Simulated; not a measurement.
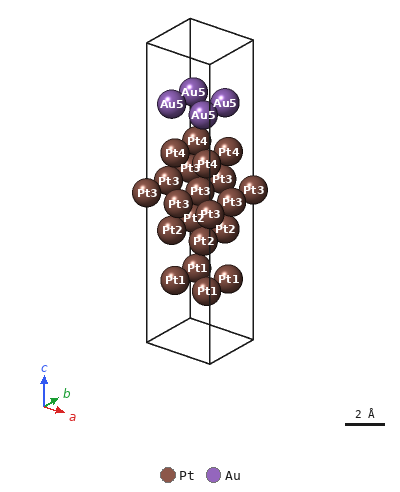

Fig. 1: The starting structure (spheres-only view of the 2 × 2 repeat of the cell, with the vacuum cut short, seen slightly off an axis; atoms are numbered from 1 in the order of the input). An atom can appear more than once, as a periodic image.

Geometry relaxation of Pt4Au (part 1 of 2)

Pt4Au (slab, 5 atoms in the cell), computed with DFT PBE+D3(BJ), scalar-relativistic, plane waves, PAW, no spin polarisation.

The structure derives from an entry of the Crystallography Open Database. The input holds or restrains some coordinates. Forces given for the steps count only the free coordinates. Figures and captions count atoms from 1; the log counts them from 0 in places.

Output
```
Engine: dft, aarch64-unknown-linux-gnu
Pseudopotentials: kind: paw
Pseudopotential: Pt, paw, valence charge 18, recommended cutoff 420 eV (normal), Pt.paw
Pseudopotential: Au, paw, valence charge 19, recommended cutoff 420 eV (normal), Au.paw
Functional definition: PBE
  parameter kappa = 0.804
  parameter beta = 0.06672455060314922
  exchange = pbe_x(kappa = kappa, mu = beta*pi^2/3)
  correlation = pbe_c(beta = beta)
Crystal: 5 atoms, lattice volume = 172.454 Å³
Basis set: ecut = 420 eV, 3399 PW (Γ), exchange–correlation on 40×40×360 points (8 copies of the dense FFT grid, shifted against one another)
Bands: 55, of which v1, the nominal top of the filled ones, is band 46 counted from 1 (45 counted from 0)
Symmetry: 6 space group operations
Space group: P3m1 (ITA 156), of the structure as read, at distance tolerance 5.6e-5 Å
k-points: 19 of 144 (time reversal used)
Non-local potential: Pt, projectors of the file, l = 0: 3, l = 1: 2, l = 2: 2, l = 3: 1
Non-local potential: Au, projectors of the file, l = 0: 3, l = 1: 2, l = 2: 2, l = 3: 1
PAW form: soft (Blöchl's): semilocal exchange-correlation on the pseudo side does not see the compensation charge
PAW one-centre angular grid: Pt, 590 points (default); XC on 64 Gauss nodes
PAW one-centre angular grid: Au, 590 points (default); XC on 64 Gauss nodes
Initial density: superposition of atomic densities (neutral atoms: chi_scale 0, normalization atom), corrected by the library's trained network
Initial wavefunctions: pseudopotential atomic-orbital guess
Functional: x = pbe(κ = 0.804, μ = 0.2195149727645171), c = pbe(β = 0.06672455060314922)
SCF iter   1: F=—  HF=-63243.324626 eV  |F-HF|=—  |Δ(HF+E_count)|=         —  Δρ=1.13e-2  dr2=2.57e0  ethr=1.77e-3  p=0.020 e·Å  D=2.05e-2 V/Å  ΔV_dip=-0.53 eV  dr2_dipole=1.51e-1  V_vac-E_F(+/−)=4.64/5.17 eV  ⟨swp⟩=8.8  Hψ=4617  notcnv=0  defer=11
efield: sawtooth ramp at fractional position 0.9541 (placed from the atoms, in the widest stretch of the axis that holds none; the zero of the levels goes with the place), width 0.1000; the density the first Hamiltonian is built on has a dipole p = 0.020 e·Å; the dipole correction subtracts the counter field D = 2.05e-2 V/Å, which shifts the + side's vacuum level by -0.53 eV against the − side's; the planar-averaged density in the ramp window peaks in size at 2.3e-5 e/Å³
preconditioner: auto → LDOS  [metal: Δε(μ)=0.025 eV  Ē_g=8.182 eV  σ=0.100 eV  W_gap=0.14  n_scr=20 (ndim 8)  ℏωp=20.2 eV  f_vac=0.519  D(μ)=7.96/eV (n_scr^D=88)  β→1.0]
SCF iter   2: F=—  HF=-63243.275241 eV  |F-HF|=—  |Δ(HF+E_count)|=   4.94e-2  Δρ=6.00e-3  dr2=1.95e-1  ethr=1.77e-3  p=0.019 e·Å  D=1.98e-2 V/Å  ΔV_dip=-0.51 eV  dr2_dipole=3.95e-3  V_vac-E_F(+/−)=5.10/5.61 eV  ⟨swp⟩=1.9  Hψ=1259  notcnv=0  defer=30
SCF iter   3: F=—  HF=-63243.271024 eV  |F-HF|=—  |Δ(HF+E_count)|=   4.22e-3  Δρ=2.98e-3  dr2=1.22e-1  ethr=2.14e-4  p=0.016 e·Å  D=1.68e-2 V/Å  ΔV_dip=-0.43 eV  dr2_dipole=9.26e-3  V_vac-E_F(+/−)=5.17/5.60 eV  ⟨swp⟩=2.2  Hψ=1499  notcnv=0  defer=45
SCF iter   4: F=—  HF=-63243.266397 eV  |F-HF|=—  |Δ(HF+E_count)|=   4.63e-3  Δρ=1.55e-3  dr2=1.99e-2  ethr=1.34e-4  p=0.017 e·Å  D=1.77e-2 V/Å  ΔV_dip=-0.46 eV  dr2_dipole=1.81e-4  V_vac-E_F(+/−)=5.24/5.70 eV  ⟨swp⟩=2.0  Hψ=1469  notcnv=0  defer=45
SCF iter   5: F=—  HF=-63243.264409 eV  |F-HF|=—  |Δ(HF+E_count)|=   1.99e-3  Δρ=8.10e-4  dr2=3.95e-3  ethr=2.19e-5  p=0.016 e·Å  D=1.69e-2 V/Å  ΔV_dip=-0.44 eV  dr2_dipole=6.86e-6  V_vac-E_F(+/−)=5.26/5.70 eV  ⟨swp⟩=2.2  Hψ=1564  notcnv=0  defer=43
SCF iter   6: F=—  HF=-63243.264182 eV  |F-HF|=—  |Δ(HF+E_count)|=   2.27e-4  Δρ=2.89e-4  dr2=6.33e-4  ethr=4.34e-6  p=0.016 e·Å  D=1.69e-2 V/Å  ΔV_dip=-0.44 eV  dr2_dipole=8.63e-7  V_vac-E_F(+/−)=5.26/5.69 eV  ⟨swp⟩=1.8  Hψ=1264  notcnv=0  defer=42
SCF iter   7: F=—  HF=-63243.264174 eV  |F-HF|=—  |Δ(HF+E_count)|=   7.81e-6  Δρ=7.71e-5  dr2=2.50e-5  ethr=6.96e-7  p=0.016 e·Å  D=1.69e-2 V/Å  ΔV_dip=-0.44 eV  dr2_dipole=1.21e-6  V_vac-E_F(+/−)=5.26/5.69 eV  ⟨swp⟩=1.6  Hψ=1139  notcnv=0  defer=40
SCF iter   8: F=-63243.264178 eV  HF=-63243.264180 eV  |F-HF|=2.57e-6  |Δ(HF+E_count)|=   6.16e-6  Δρ=2.13e-5  dr2=2.64e-6  ethr=2.47e-8  p=0.016 e·Å  D=1.69e-2 V/Å  ΔV_dip=-0.44 eV  dr2_dipole=7.03e-7  V_vac-E_F(+/−)=5.26/5.69 eV  ⟨swp⟩=22.9  Hψ=10635  notcnv=0
SCF 1 converged in 8 iterations: F = -63243.264178 eV  dr2 = 2.64e-6
  greatest PAW one-centre occupation: 1.000 electrons in one spin orbital (limit 2), on the Au atom at site 4 (counted from 0), in its partial waves of l = 0
relax step   1: F+E_penalty+E_count = -63243.26417783 eV  Δ(F+E_penalty+E_count) = +0.000e0 eV  max|allowed force component| = 1.669e0 eV/Å  Δτ_max = 0.0000 Å  (8 SCF iters, dr2 threshold 2.25e-5 eV, accepted)
Initial density: handed on by an earlier stage of this run
Initial wavefunctions: those handed on with the density
iter 1 solved again at ethr=1.19e-4 eV; its pass at ethr=3.10e-3 eV (dr2=1.08e-1 eV) is discarded
SCF iter   1: F=—  HF=-63243.412508 eV  |F-HF|=—  |Δ(HF+E_count)|=         —  Δρ=7.99e-3  dr2=1.11e-1  ethr=1.19e-4  p=0.016 e·Å  D=1.69e-2 V/Å  ΔV_dip=-0.44 eV  dr2_dipole=7.13e-3  V_vac-E_F(+/−)=5.24/5.68 eV  ⟨swp⟩=1.8  Hψ=4355  notcnv=0  defer=27
efield: sawtooth ramp at fractional position 0.9541 (handed on by an earlier solve), width 0.1000; the density the first Hamiltonian is built on has a dipole p = 0.016 e·Å; the dipole correction subtracts the counter field D = 1.69e-2 V/Å, which shifts the + side's vacuum level by -0.44 eV against the − side's; the planar-averaged density in the ramp window peaks in size at 9.2e-6 e/Å³
preconditioner: auto → LDOS  [metal: Δε(μ)=0.018 eV  Ē_g=8.147 eV  σ=0.100 eV  W_gap=0.10  n_scr=20 (ndim 8)  ℏωp=20.2 eV  f_vac=0.512  D(μ)=8.74/eV (n_scr^D=102)  β→1.0]
SCF iter   2: F=—  HF=-63243.427077 eV  |F-HF|=—  |Δ(HF+E_count)|=   1.46e-2  Δρ=5.07e-3  dr2=1.28e-1  ethr=1.19e-4  p=0.018 e·Å  D=1.88e-2 V/Å  ΔV_dip=-0.48 eV  dr2_dipole=9.51e-4  V_vac-E_F(+/−)=5.20/5.69 eV  ⟨swp⟩=2.3  Hψ=1907  notcnv=0  defer=27
SCF iter   3: F=—  HF=-63243.400572 eV  |F-HF|=—  |Δ(HF+E_count)|=   2.65e-2  Δρ=1.23e-3  dr2=1.06e-2  ethr=1.19e-4  p=0.014 e·Å  D=1.48e-2 V/Å  ΔV_dip=-0.38 eV  dr2_dipole=9.21e-4  V_vac-E_F(+/−)=5.30/5.69 eV  ⟨swp⟩=2.1  Hψ=1862  notcnv=0  defer=30
SCF iter   4: F=—  HF=-63243.399874 eV  |F-HF|=—  |Δ(HF+E_count)|=   6.99e-4  Δρ=4.06e-4  dr2=6.73e-4  ethr=1.17e-5  p=0.013 e·Å  D=1.38e-2 V/Å  ΔV_dip=-0.36 eV  dr2_dipole=5.86e-5  V_vac-E_F(+/−)=5.33/5.69 eV  ⟨swp⟩=2.1  Hψ=1615  notcnv=0  defer=45
SCF iter   5: F=—  HF=-63243.399755 eV  |F-HF|=—  |Δ(HF+E_count)|=   1.19e-4  Δρ=1.57e-4  dr2=1.80e-4  ethr=7.40e-7  p=0.013 e·Å  D=1.36e-2 V/Å  ΔV_dip=-0.35 eV  dr2_dipole=3.15e-6  V_vac-E_F(+/−)=5.34/5.69 eV  ⟨swp⟩=2.7  Hψ=1744  notcnv=0  defer=45
SCF iter   6: F=-63243.399707 eV  HF=-63243.399750 eV  |F-HF|=4.29e-5  |Δ(HF+E_count)|=   4.60e-6  Δρ=6.63e-5  dr2=4.68e-5  ethr=1.10e-7  p=0.013 e·Å  D=1.34e-2 V/Å  ΔV_dip=-0.34 eV  dr2_dipole=7.20e-7  V_vac-E_F(+/−)=5.34/5.69 eV  ⟨swp⟩=19.7  Hψ=11063  notcnv=0
SCF 2 converged in 6 iterations: F = -63243.399707 eV  dr2 = 4.68e-5
relax step   2: F+E_penalty+E_count = -63243.39970714 eV  Δ(F+E_penalty+E_count) = -1.355e-1 eV  max|allowed force component| = 8.244e-1 eV/Å  Δτ_max = 0.1947 Å  (6 SCF iters, dr2 threshold 1.00e-4 eV, accepted)
SCF iter   1: F=—  HF=-63243.449523 eV  |F-HF|=—  |Δ(HF+E_count)|=         —  Δρ=9.75e-3  dr2=1.36e-1  ethr=9.54e-4  p=0.013 e·Å  D=1.34e-2 V/Å  ΔV_dip=-0.34 eV  dr2_dipole=2.96e-4  V_vac-E_F(+/−)=5.38/5.72 eV  ⟨swp⟩=6.2  Hψ=3186  notcnv=0  defer=35
efield: sawtooth ramp at fractional position 0.9541 (handed on by an earlier solve), width 0.1000; the density the first Hamiltonian is built on has a dipole p = 0.013 e·Å; the dipole correction subtracts the counter field D = 1.34e-2 V/Å, which shifts the + side's vacuum level by -0.34 eV against the − side's; the planar-averaged density in the ramp window peaks in size at 1.2e-5 e/Å³
preconditioner: auto → LDOS  [metal: Δε(μ)=0.023 eV  Ē_g=8.058 eV  σ=0.100 eV  W_gap=0.13  n_scr=20 (ndim 8)  ℏωp=20.2 eV  f_vac=0.508  D(μ)=8.20/eV (n_scr^D=90)  β→1.0]
SCF iter   2: F=—  HF=-63243.445287 eV  |F-HF|=—  |Δ(HF+E_count)|=   4.24e-3  Δρ=4.64e-3  dr2=6.45e-2  ethr=1.49e-4  p=0.017 e·Å  D=1.80e-2 V/Å  ΔV_dip=-0.46 eV  dr2_dipole=1.37e-2  V_vac-E_F(+/−)=5.25/5.72 eV  ⟨swp⟩=2.3  Hψ=2111  notcnv=0  defer=47
SCF iter   3: F=—  HF=-63243.429768 eV  |F-HF|=—  |Δ(HF+E_count)|=   1.55e-2  Δρ=1.23e-3  dr2=1.03e-2  ethr=7.09e-5  p=0.013 e·Å  D=1.37e-2 V/Å  ΔV_dip=-0.35 eV  dr2_dipole=9.66e-4  V_vac-E_F(+/−)=5.36/5.72 eV  ⟨swp⟩=2.4  Hψ=1892  notcnv=0  defer=47
SCF iter   4: F=—  HF=-63243.428846 eV  |F-HF|=—  |Δ(HF+E_count)|=   9.22e-4  Δρ=4.70e-4  dr2=7.99e-4  ethr=1.13e-5  p=0.014 e·Å  D=1.43e-2 V/Å  ΔV_dip=-0.37 eV  dr2_dipole=1.50e-4  V_vac-E_F(+/−)=5.34/5.71 eV  ⟨swp⟩=2.6  Hψ=1704  notcnv=0  defer=47
SCF iter   5: F=—  HF=-63243.428755 eV  |F-HF|=—  |Δ(HF+E_count)|=   9.07e-5  Δρ=1.58e-4  dr2=2.94e-4  ethr=8.78e-7  p=0.013 e·Å  D=1.40e-2 V/Å  ΔV_dip=-0.36 eV  dr2_dipole=8.79e-5  V_vac-E_F(+/−)=5.35/5.71 eV  ⟨swp⟩=2.2  Hψ=1503  notcnv=0  defer=47
SCF iter   6: F=—  HF=-63243.428755 eV  |F-HF|=—  |Δ(HF+E_count)|=   3.97e-7  Δρ=7.31e-5  dr2=4.47e-5  ethr=4.67e-8  p=0.013 e·Å  D=1.39e-2 V/Å  ΔV_dip=-0.36 eV  dr2_dipole=1.74e-6  V_vac-E_F(+/−)=5.35/5.71 eV  ⟨swp⟩=21.2  Hψ=10981  notcnv=0
SCF iter   7: F=-63243.428746 eV  HF=-63243.428753 eV  |F-HF|=6.71e-6  |Δ(HF+E_count)|=   1.80e-6  Δρ=3.52e-5  dr2=7.68e-6  ethr=4.67e-8  p=0.013 e·Å  D=1.39e-2 V/Å  ΔV_dip=-0.36 eV  dr2_dipole=4.31e-8  V_vac-E_F(+/−)=5.35/5.71 eV  ⟨swp⟩=15.6  Hψ=9516  notcnv=0
SCF 3 converged in 7 iterations: F = -63243.428746 eV  dr2 = 7.68e-6
relax step   3: F+E_penalty+E_count = -63243.42874624 eV  Δ(F+E_penalty+E_count) = -2.904e-2 eV  max|allowed force component| = 2.039e-1 eV/Å  Δτ_max = 0.1600 Å  (7 SCF iters, dr2 threshold 4.25e-5 eV, accepted)
SCF iter   1: F=—  HF=-63243.437308 eV  |F-HF|=—  |Δ(HF+E_count)|=         —  Δρ=3.87e-3  dr2=4.34e-2  ethr=2.52e-4  p=0.013 e·Å  D=1.39e-2 V/Å  ΔV_dip=-0.36 eV  dr2_dipole=6.16e-3  V_vac-E_F(+/−)=5.34/5.69 eV  ⟨swp⟩=4.7  Hψ=2533  notcnv=0  defer=47
efield: sawtooth ramp at fractional position 0.9541 (handed on by an earlier solve), width 0.1000; the density the first Hamiltonian is built on has a dipole p = 0.013 e·Å; the dipole correction subtracts the counter field D = 1.39e-2 V/Å, which shifts the + side's vacuum level by -0.36 eV against the − side's; the planar-averaged density in the ramp window peaks in size at 1.3e-5 e/Å³
preconditioner: auto → LDOS  [metal: Δε(μ)=0.015 eV  Ē_g=8.086 eV  σ=0.100 eV  W_gap=0.08  n_scr=20 (ndim 8)  ℏωp=20.2 eV  f_vac=0.509  D(μ)=8.47/eV (n_scr^D=90)  β→1.0]
SCF iter   2: F=—  HF=-63243.436598 eV  |F-HF|=—  |Δ(HF+E_count)|=   7.11e-4  Δρ=2.08e-3  dr2=1.42e-2  ethr=4.77e-5  p=0.012 e·Å  D=1.22e-2 V/Å  ΔV_dip=-0.31 eV  dr2_dipole=1.14e-3  V_vac-E_F(+/−)=5.39/5.70 eV  ⟨swp⟩=2.3  Hψ=1908  notcnv=0  defer=47
SCF iter   3: F=—  HF=-63243.433347 eV  |F-HF|=—  |Δ(HF+E_count)|=   3.25e-3  Δρ=6.78e-4  dr2=3.29e-3  ethr=1.56e-5  p=0.014 e·Å  D=1.43e-2 V/Å  ΔV_dip=-0.37 eV  dr2_dipole=3.29e-4  V_vac-E_F(+/−)=5.33/5.70 eV  ⟨swp⟩=2.6  Hψ=1858  notcnv=0  defer=47
SCF iter   4: F=—  HF=-63243.433017 eV  |F-HF|=—  |Δ(HF+E_count)|=   3.30e-4  Δρ=2.04e-4  dr2=3.29e-4  ethr=3.61e-6  p=0.013 e·Å  D=1.40e-2 V/Å  ΔV_dip=-0.36 eV  dr2_dipole=6.14e-5  V_vac-E_F(+/−)=5.34/5.70 eV  ⟨swp⟩=2.0  Hψ=1489  notcnv=0  defer=47
SCF iter   5: F=—  HF=-63243.432997 eV  |F-HF|=—  |Δ(HF+E_count)|=   1.95e-5  Δρ=8.51e-5  dr2=5.99e-5  ethr=3.61e-7  p=0.013 e·Å  D=1.40e-2 V/Å  ΔV_dip=-0.36 eV  dr2_dipole=1.56e-5  V_vac-E_F(+/−)=5.34/5.70 eV  ⟨swp⟩=2.2  Hψ=1490  notcnv=0  defer=47
SCF iter   6: F=—  HF=-63243.432997 eV  |F-HF|=—  |Δ(HF+E_count)|=   2.99e-7  Δρ=4.52e-5  dr2=1.19e-5  ethr=6.58e-8  p=0.013 e·Å  D=1.40e-2 V/Å  ΔV_dip=-0.36 eV  dr2_dipole=1.60e-6  V_vac-E_F(+/−)=5.34/5.70 eV  ⟨swp⟩=1.9  Hψ=1233  notcnv=0  defer=47
iter 7 did not close the SCF: its close was put off until two iterations running show no level that it waits for move by more than its bar (scf_convergence_deferred on its scf_iter line)
SCF iter   7: F=-63243.432996 eV  HF=-63243.432997 eV  |F-HF|=7.76e-7  |Δ(HF+E_count)|=   2.73e-8  Δρ=1.49e-5  dr2=1.10e-6  ethr=2.86e-9  p=0.013 e·Å  D=1.40e-2 V/Å  ΔV_dip=-0.36 eV  dr2_dipole=4.52e-8  V_vac-E_F(+/−)=5.34/5.70 eV  ⟨swp⟩=20.1  Hψ=9702  notcnv=0
iter 8 did not close the SCF: its close was put off until two iterations running show no level that it waits for move by more than its bar (scf_convergence_deferred on its scf_iter line)
SCF iter   8: F=-63243.432997 eV  HF=-63243.432997 eV  |F-HF|=2.43e-7  |Δ(HF+E_count)|=   1.04e-7  Δρ=9.17e-6  dr2=3.99e-7  ethr=1.20e-9  p=0.013 e·Å  D=1.40e-2 V/Å  ΔV_dip=-0.36 eV  dr2_dipole=9.80e-10  V_vac-E_F(+/−)=5.34/5.70 eV  ⟨swp⟩=11.6  Hψ=8397  notcnv=0
SCF iter   9: F=-63243.432997 eV  HF=-63243.432997 eV  |F-HF|=7.48e-8  |Δ(HF+E_count)|=   6.67e-8  Δρ=4.75e-6  dr2=1.27e-7  ethr=4.39e-10  p=0.013 e·Å  D=1.40e-2 V/Å  ΔV_dip=-0.36 eV  dr2_dipole=7.31e-10  V_vac-E_F(+/−)=5.34/5.70 eV  ⟨swp⟩=11.2  Hψ=8147  notcnv=0
SCF 4 converged in 9 iterations: F = -63243.432997 eV  dr2 = 1.27e-7
relax step   4: F+E_penalty+E_count = -63243.43299719 eV  Δ(F+E_penalty+E_count) = -4.251e-3 eV  max|allowed force component| = 2.942e-2 eV/Å  Δτ_max = 0.0580 Å  (9 SCF iters, dr2 threshold 2.60e-6 eV, accepted)
iter 1 solved again at ethr=1.40e-10 eV; its pass at ethr=3.10e-3 eV (dr2=1.28e-7 eV) is discarded
SCF iter   1: F=—  HF=-63243.433006 eV  |F-HF|=—  |Δ(HF+E_count)|=         —  Δρ=4.76e-6  dr2=1.27e-7  ethr=1.40e-10  p=0.013 e·Å  D=1.40e-2 V/Å  ΔV_dip=-0.36 eV  dr2_dipole=5.66e-10  V_vac-E_F(+/−)=5.34/5.70 eV  ⟨swp⟩=1.0  Hψ=2584  notcnv=0
efield: sawtooth ramp at fractional position 0.9541 (handed on by an earlier solve), width 0.1000; the density the first Hamiltonian is built on has a dipole p = 0.013 e·Å; the dipole correction subtracts the counter field D = 1.40e-2 V/Å, which shifts the + side's vacuum level by -0.36 eV against the − side's; the planar-averaged density in the ramp window peaks in size at 1.3e-5 e/Å³
preconditioner: auto → LDOS  [metal: Δε(μ)=0.019 eV  Ē_g=8.092 eV  σ=0.100 eV  W_gap=0.11  n_scr=20 (ndim 8)  ℏωp=20.2 eV  f_vac=0.509  D(μ)=8.49/eV (n_scr^D=90)  β→1.0]
SCF iter   2: F=-63243.432997 eV  HF=-63243.432997 eV  |F-HF|=3.34e-8  |Δ(HF+E_count)|=   9.19e-6  Δρ=3.29e-6  dr2=5.73e-8  ethr=1.10e-10  p=0.013 e·Å  D=1.40e-2 V/Å  ΔV_dip=-0.36 eV  dr2_dipole=8.27e-11  V_vac-E_F(+/−)=5.34/5.70 eV  ⟨swp⟩=10.2  Hψ=7815  notcnv=0
SCF 5 converged in 2 iterations: F = -63243.432997 eV  dr2 = 5.73e-8
relax step   5: F+E_penalty+E_count = -63243.43299726 eV  Δ(F+E_penalty+E_count) = -6.789e-8 eV  max|allowed force component| = 2.939e-2 eV/Å  Δτ_max = 0.0000 Å  (2 SCF iters, accepted)
```

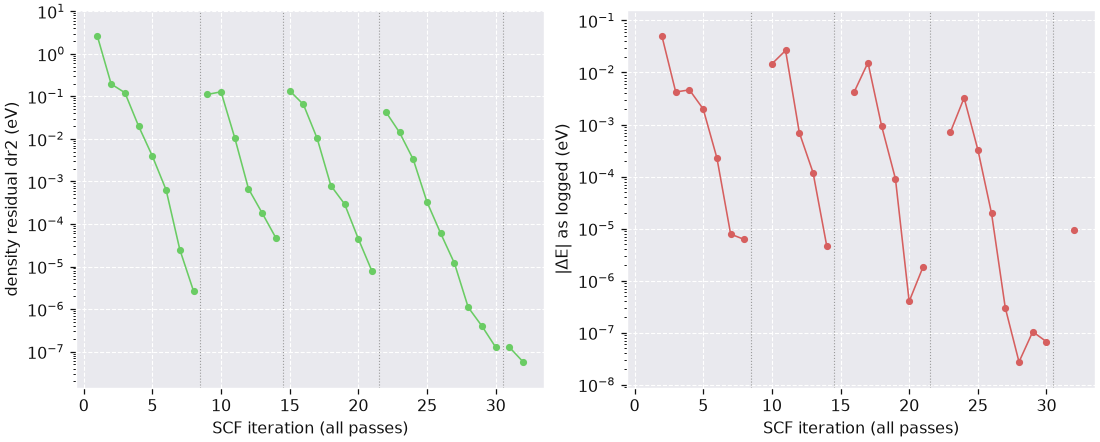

Fig. 2: Convergence of the self-consistent field: density residual dr2 and size of the energy change against the SCF iteration. The dotted lines part the SCF passes of the relaxation: geometry steps, rejected trials and re-solves on a re-selected basis. The 5 passes take 2 to 9 iterations each, 32 in all.

A run of the PBE+D3(BJ) relaxation behind this (5 atoms in its input) needed 57 s of wall time on 2 threads of Intel Xeon Platinum 8259CL (Skylake/Cascade Lake), with a peak memory of 0.57 GiB. Command: `dft run input.yaml --threads 2 --pin off --max-ram 5120MiB --backend cpu --events-out ev --progress --plain --runs-dir out`. The host was shared with other jobs. The program was a development build.
